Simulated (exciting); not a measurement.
**ZnIr: 7 runs along one coordinate**

System: ZnIr (P-6m2, 2 atoms in the cell).
Method: Kohn-Sham DFT of a periodic cell, PBEsol, all-electron LAPW+lo, shipped species files, no spin polarisation (exciting sodium).

The 7 runs differ only in the geometry, by an even scaling of the cell at fixed fractional positions. The structure derives from a Materials Project entry.

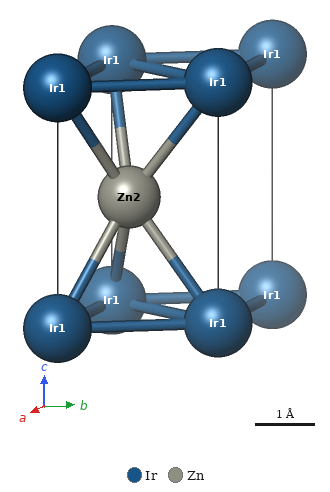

Figure 1. The structure of run 4 (ball-and-stick view of the cell of the calculation, seen slightly off an axis; atoms are numbered from 1 in the order of the input). An atom can appear more than once, as a periodic image.

## Input of run 4
```
<input>
  <title>ZnIr</title>
  <structure speciespath="./" tshift="false">
    <crystal scale="1">
      <basevect>5.248107821690 0.000000000000 0.000000000000</basevect>
      <basevect>-2.624053910845 4.544994695436 0.000000000000</basevect>
      <basevect>0.000000000000 0.000000000000 7.868558933017</basevect>
    </crystal>
    <species speciesfile="Ir.xml" rmt="2.3">
      <atom coord="0.000000000000 0.000000000000 0.000000000000"/>
    </species>
    <species speciesfile="Zn.xml" rmt="2">
      <atom coord="0.666666666700 0.333333333300 0.500000000000"/>
    </species>
  </structure>
  <groundstate do="fromscratch" ngridk="11 11 7" rgkmax="9" gmaxvr="14" lmaxapw="10" lmaxmat="10" lmaxvr="8" xctype="GGA_PBE_SOL" stype="Fermi Dirac" swidth="0.00183747" nempty="14" ValenceRelativity="iora*" epsengy="1e-05" epspot="1e-05" maxscl="60" tforce="true" outputlevel="normal"/>
</input>
```

Command:
```bash
OMP_NUM_THREADS=1 exciting_smp
```

Lattice vectors (Å) and fractional positions of run 4:
```
   2.777179    0.000000    0.000000
  -1.388590    2.405108    0.000000
   0.000000    0.000000    4.163862
Ir  0.000000  0.000000  0.000000
Zn  0.666667  0.333333  0.500000
```

Run 2 has the same physical settings and fractional positions; its lattice vectors (Å) are:
```
   2.739645    0.000000    0.000000
  -1.369823    2.372602    0.000000
   0.000000    0.000000    4.107587
```

## Results, with one run withheld

```csv
run,volume per atom (Å³),"free energy per atom, from the lowest run given (meV)"
1,13.072,21.80
2,13.350,?
3,13.628,0.00
4,13.906,1.87
5,14.184,11.50
6,14.462,29.18
7,14.740,52.32
```

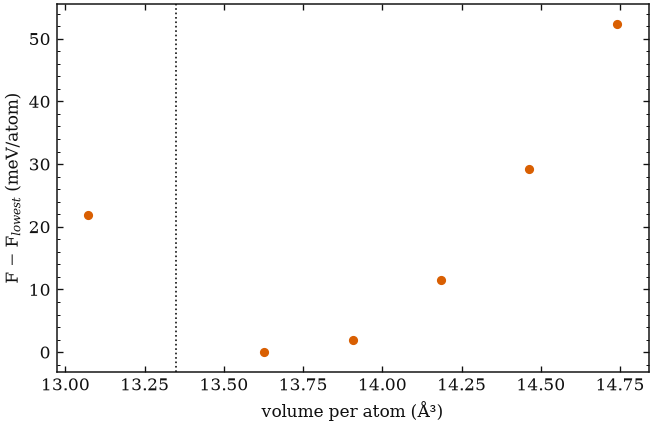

Figure 2. Free energy per atom of the runs given; the dotted line marks run 2.

What should run 2 give?

A cubic polynomial in V^(−2/3) (the Birch–Murnaghan form), fitted to the 6 runs given, misses them by at most 0.37 meV per atom. With x = V^(−2/3) − 0.17231 Å⁻², it reads F = 3.8489 − 3563.8 x + 7.5526e+05 x² − 2.0007e+06 x³ (meV per atom). At run 2 it gives 6.25 meV per atom, and the run itself gives 6.07. The fit has its minimum at 13.696 Å³ per atom, where V d²F/dV² gives 235 GPa. Cell shape and fractional positions are held, so this is the stiffness under even scaling; the relaxed bulk modulus wasn't computed.

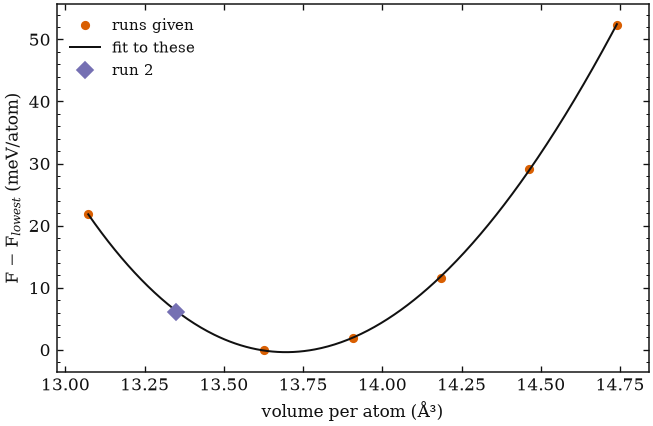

Figure 3. The fit and the withheld run.

## Some lines of the output (run 2)
```
[...]
 DOS at Fermi energy (states/Ha/cell)       :        12.94491404
 Absolute change in total energy   (target) :  0.263260E-04  ( 0.100000E-04)
 Total energy                               :    -19647.82786480
 Fermi energy                               :         0.45651420
 DOS at Fermi energy (states/Ha/cell)       :        12.94490949
 Absolute change in total energy   (target) :  0.371473E-04  ( 0.100000E-04)
 Total energy                               :    -19647.82786183
 DOS at Fermi energy (states/Ha/cell)       :        12.94490994
 Absolute change in total energy   (target) :  0.296570E-05  ( 0.100000E-04)
 Total energy                               :    -19647.82786283
 DOS at Fermi energy (states/Ha/cell)       :        12.94491001
 Absolute change in total energy   (target) :  0.100367E-05  ( 0.100000E-04)
 Total energy                               :    -19647.82786282
 DOS at Fermi energy (states/Ha/cell)       :        12.94490999
```

Notes: Spin–orbit coupling is left out, which matters for Ir.

Wall time of the runs with 2 atoms in the input: PBEsol equation of state (6 runs), 3.6 to 6.1 min each; PBEsol single point, 4.5 min. They ran on one thread of Arm Neoverse V2. Each time covers all that its run computed. The hosts were shared, so the times are rough.
